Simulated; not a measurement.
# Li4Mo: single-point calculation

The run: single-point calculation of Li4Mo (10 atoms in the cell). Method and program: DFT PBE, scalar-relativistic, plane waves, PAW, no spin polarisation.

The structure was made by a generator, so it may or may not be a known phase. Figures and captions count atoms from 1; the log counts them from 0 in places.

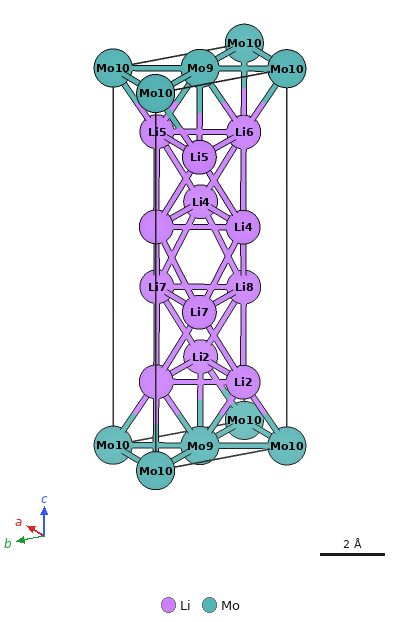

The input geometry (ball-and-stick view of the cell of the calculation, seen at an oblique angle; atoms are numbered from 1 in the order of the input). Near neighbours in the crystal (not all of them lie inside the picture): Li has 9 Li at 2.75 to 3.08 Å and 3 Mo at 2.90 Å; Li has 12 Li at 2.75 to 3.08 Å; Mo has 6 Li at 2.90 Å and 6 Mo at 2.75 Å.

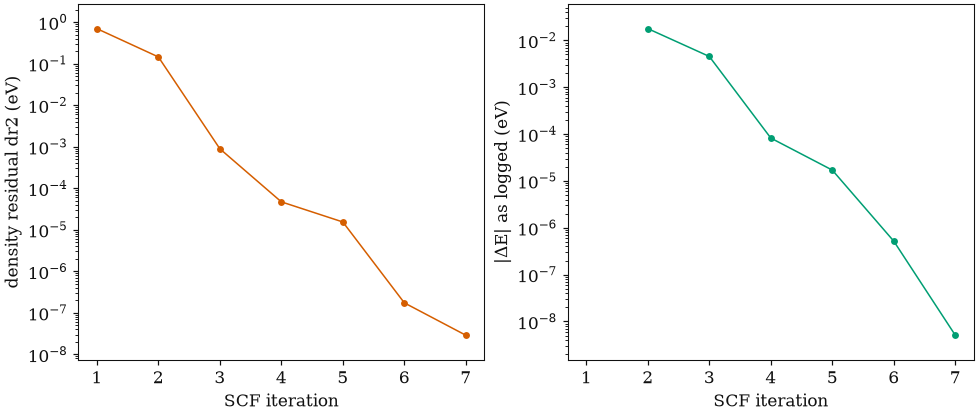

Convergence of the self-consistent field: density residual dr2 and size of the energy change against the SCF iteration. The residual falls at every step.

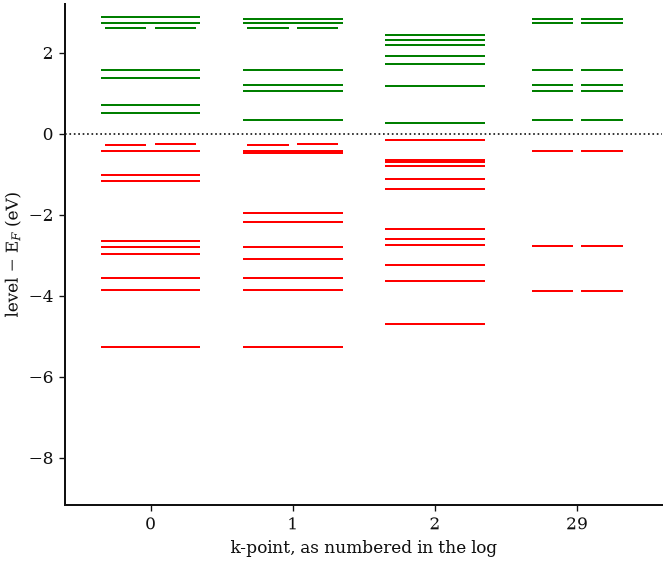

Kohn–Sham levels near the Fermi level (dotted) at the few k-points that the log prints; levels within 0.02 eV of each other stand side by side. The system is metallic on the full mesh.

The input that produced these results follows, with the program's output.

### The input
```yaml
crystal:
  lattice:
    - [1.3769986901, -2.3850316931, 0.0]
    - [-4.1309960702, -2.3850316931, 0.0]
    - [0.0, 0.0, -12.7037691649]
  atoms:
    - { symbol: Li, position: [0.5, 0.8333333333, 0.1908460154] }
    - { symbol: Li, position: [0.0, 0.3333333333, 0.1908460154] }
    - { symbol: Li, position: [0.5, 0.8333333333, 0.6017021315] }
    - { symbol: Li, position: [0.0, 0.3333333333, 0.6017021315] }
    - { symbol: Li, position: [1.0, 0.6666666667, 0.8091539846] }
    - { symbol: Li, position: [0.5, 0.1666666667, 0.8091539846] }
    - { symbol: Li, position: [1.0, 0.6666666667, 0.3982978685] }
    - { symbol: Li, position: [0.5, 0.1666666667, 0.3982978685] }
    - { symbol: Mo, position: [0.5, 0.5, 1.0] }
    - { symbol: Mo, position: [1.0, 1.0, 1.0] }
basis:
  ecutwfc: 420
kpoints:
  mp_grid: { grid: [8, 4, 2] }
hamiltonian:
  xc: pbe
scf:
  occupations: { method: gaussian, width: 0.2 }
  lower_state_search: "off"
output:
  forces: true
  stress: true
  eigenvalues: true
```

Launch command:
```bash
dft run input.yaml --threads 1 --pin off --max-ram 2560MiB --backend cpu --events-out ev --progress --plain --runs-dir out
```

### Log
```
Engine: dft, aarch64-unknown-linux-gnu
Pseudopotentials: kind: paw
Pseudopotential: Li, paw, valence charge 3, recommended cutoff 420 eV (normal), Li.paw
Pseudopotential: Mo, paw, valence charge 14, recommended cutoff 420 eV (normal), Mo.paw
Functional definition: PBE
  parameter kappa = 0.804
  parameter beta = 0.06672455060314922
  exchange = pbe_x(kappa = kappa, mu = beta*pi^2/3)
  correlation = pbe_c(beta = beta)
Crystal: 10 atoms, lattice volume = 166.886 Å³
Basis set: ecut = 420 eV, 3269 PW (Γ), exchange–correlation on 40×64×180 points (8 copies of the dense FFT grid, shifted against one another)
Bands: 36, of which v1, the nominal top of the filled ones, is band 26 counted from 1 (25 counted from 0)
Symmetry: 8 space group operations
Space group: P-3m1 (ITA 164), of the structure as read, at distance tolerance 5.5e-5 Å
k-points: 30 of 64
Non-local potential: Li, projectors of the file, l = 0: 3, l = 1: 2, l = 2: 1
Non-local potential: Mo, projectors of the file, l = 0: 3, l = 1: 2, l = 2: 2, l = 3: 1
PAW form: soft (Blöchl's): semilocal exchange-correlation on the pseudo side does not see the compensation charge
PAW one-centre angular grid: Li, 110 points (default); XC on 64 Gauss nodes
PAW one-centre angular grid: Mo, 590 points (default); XC on 64 Gauss nodes
Initial density: superposition of atomic densities (neutral atoms: chi_scale 0, normalization atom), corrected by the library's trained network
Initial wavefunctions: pseudopotential atomic-orbital guess
Functional: x = pbe(κ = 0.804, μ = 0.2195149727645171), c = pbe(β = 0.06672455060314922)
SCF iter   1: F=—  HF=-11547.470698 eV  |F-HF|=—  |Δ(HF+E_count)|=         —  Δρ=6.73e-3  dr2=6.96e-1  ethr=1.77e-3  ⟨swp⟩=6.1  Hψ=4370  notcnv=0
preconditioner: auto → Kerker (q_TF=auto, 2.246 Å⁻¹)  [metal: Δε(μ)=0.032 eV  Ē_g=3.750 eV  σ=0.200 eV  W_gap=0.09  n_scr=22 (ndim 8)  ℏωp=12.9 eV  f_vac=0.000  D(μ)=6.01/eV (n_scr^D=38)]
SCF iter   2: F=—  HF=-11547.452919 eV  |F-HF|=—  |Δ(HF+E_count)|=   1.78e-2  Δρ=3.31e-3  dr2=1.45e-1  ethr=1.34e-3  ⟨swp⟩=1.0  Hψ=1320  notcnv=0
SCF iter   3: F=—  HF=-11547.448392 eV  |F-HF|=—  |Δ(HF+E_count)|=   4.53e-3  Δρ=6.02e-4  dr2=8.91e-4  ethr=2.79e-4  ⟨swp⟩=1.0  Hψ=1018  notcnv=0
SCF iter   4: F=—  HF=-11547.448310 eV  |F-HF|=—  |Δ(HF+E_count)|=   8.21e-5  Δρ=1.15e-4  dr2=4.70e-5  ethr=1.71e-6  ⟨swp⟩=2.0  Hψ=1223  notcnv=0
SCF iter   5: F=—  HF=-11547.448293 eV  |F-HF|=—  |Δ(HF+E_count)|=   1.70e-5  Δρ=3.75e-5  dr2=1.54e-5  ethr=9.04e-8  ⟨swp⟩=2.1  Hψ=1188  notcnv=0
SCF iter   6: F=—  HF=-11547.448292 eV  |F-HF|=—  |Δ(HF+E_count)|=   5.17e-7  Δρ=6.43e-6  dr2=1.74e-7  ethr=2.95e-8  ⟨swp⟩=1.1  Hψ=1021  notcnv=0
SCF iter   7: F=-11547.448292 eV  HF=-11547.448292 eV  |F-HF|=2.18e-8  |Δ(HF+E_count)|=   5.08e-9  Δρ=2.28e-6  dr2=2.89e-8  ethr=1.92e-10  ⟨swp⟩=8.3  Hψ=4076  notcnv=0
SCF 1 converged in 7 iterations: F = -11547.448292 eV  dr2 = 2.89e-8
  greatest PAW one-centre occupation: 1.000 electrons in one spin orbital (limit 2), on the Li atom at site 5 (counted from 0), in its partial waves of l = 0
SCF converged after 7 iterations
Free energy (F): -11547.448292 eV
Harris-Foulkes:  -11547.448292 eV  (|F-HF|=2.18e-8)
Internal energy: -11547.323068 eV  (E = F + TS)
E sigma→0 (E₀):  -11547.385680 eV
Entropy (-TS):   -0.125225 eV (-12.522 meV/atom)
Fermi energy:    5.084519 eV
--- Per-component energies (eV) ---
  E_band       = -1166.645089
  E_kinetic    = 1052.758814
  E_local      = -8316.787319  (includes V_loc(G=0)·N_el)
  E_nonlocal   = 23.217298
  E_hartree    = 3512.655520
  E_xc         = -447.344900
  E_vxc        = -561.368998  (∫ρ·V_xc dr)
  E_paw        = -6571.337481  (= ΣΔE_a)
  E_vpaw       = -389.792939  (= ΣTr[D̂ρ^β])
  E_aug_tail   = 0.000156  (compensation charges beyond the density's cutoff)
  E_ewald      = -800.485157
  E_smearing   = -0.125225  (= −TS)
  E_closure    = 0.000000  (closes the sum)
  Σ components = -11547.448292   (vs F -11547.448292, Δ=0.00e0)
--- Forces (eV/Å), atoms counted from 1 ---
  atom   1  Li    -0.00712849    -0.00411563    -0.00358482
  atom   2  Li    -0.00712849    -0.00411563    -0.00358482
  atom   3  Li    -0.00140365    -0.00081040     0.00355762
  atom   4  Li    -0.00140365    -0.00081040     0.00355762
  atom   5  Li     0.00712849     0.00411563     0.00358482
  atom   6  Li     0.00712849     0.00411563     0.00358482
  atom   7  Li     0.00140365     0.00081040    -0.00355762
  atom   8  Li     0.00140365     0.00081040    -0.00355762
  atom   9  Mo     0.00000000     0.00000000     0.00000000
  atom  10  Mo    -0.00000000     0.00000000     0.00000000
  max |Σ_I F_I| component: 3.58e-18 eV/Å
--- Stress (GPa, compression-positive) ---
        0.086641       0.219785       0.078442
        0.219785      -0.167146       0.045288
        0.078442       0.045288      -0.145107
  P = ⅓ Tr σ = -0.0752 GPa (-0.752 kbar)
--- Band table (eV; the first three rows and the last of 30) ---
  k-point 0: bands = ["-55.6655", "-55.4636", "-41.2254", "-41.2150", "-41.1833", "-41.1801", "-40.6889", "-40.6886", "-40.6497", "-40.6496", "-30.2718", "-29.7521", "-29.5573", "-29.2994", "-29.0287", "-29.0087", "-0.1832", "1.2166", "1.5217", "2.1026", "2.2951", "2.4355", "3.9190", "4.0694", "4.6464", "4.8149", "4.8227", "5.6034", "5.7883", "6.4526", "6.6554", "7.6870", "7.7008", "7.8082", "7.9557", "8.7271"]
  k-point 1: bands = ["-55.6655", "-55.4636", "-41.2254", "-41.2150", "-41.1833", "-41.1801", "-40.6889", "-40.6886", "-40.6497", "-40.6496", "-30.2718", "-29.7521", "-29.5573", "-29.2994", "-29.0287", "-29.0087", "-0.1824", "1.2167", "1.5096", "1.9952", "2.2951", "2.9018", "3.1240", "4.5976", "4.6610", "4.8149", "4.8227", "5.4193", "6.1479", "6.2737", "6.6554", "7.6870", "7.7008", "7.8168", "7.9147", "8.3344"]
  k-point 2: bands = ["-55.6364", "-55.4936", "-41.2194", "-41.2097", "-41.1898", "-41.1849", "-40.6832", "-40.6829", "-40.6554", "-40.6553", "-30.0986", "-29.7240", "-29.5862", "-29.2578", "-29.2205", "-29.0523", "0.3885", "1.4563", "1.8306", "2.3453", "2.4938", "2.7406", "3.7294", "3.9669", "4.2817", "4.3860", "4.4412", "4.9160", "5.3462", "6.2508", "6.7944", "7.0083", "7.2787", "7.3903", "7.5319", "8.6993"]
  k-point 29: bands = ["-55.4638", "-55.4638", "-41.1833", "-41.1833", "-41.1801", "-41.1801", "-40.6497", "-40.6497", "-40.6496", "-40.6496", "-30.2567", "-30.2567", "-29.5574", "-29.5574", "-29.3138", "-29.3138", "1.2018", "1.2018", "2.3039", "2.3039", "4.6598", "4.6598", "5.4201", "5.4201", "6.1488", "6.1488", "6.2746", "6.2746", "6.6466", "6.6466", "7.8218", "7.8218", "7.9158", "7.9158", "9.7036", "9.7036"]
```

### Summary

```tsv
quantity	value
outcome	converged
space group (tolerance 0.01 Å)	P-3m1 (164)
electrons treated	52
free energy	−11547.4483 eV
Fermi energy	5.085 eV
gap on the k-point mesh	none (metallic)
pressure	−0.08 GPa
largest force (length of the vector)	0.009 eV/Å
hardware	1 thread of Arm Neoverse V1, 24 GiB of memory available, shared host
wall time	9.7 s
peak memory	0.44 GiB
```
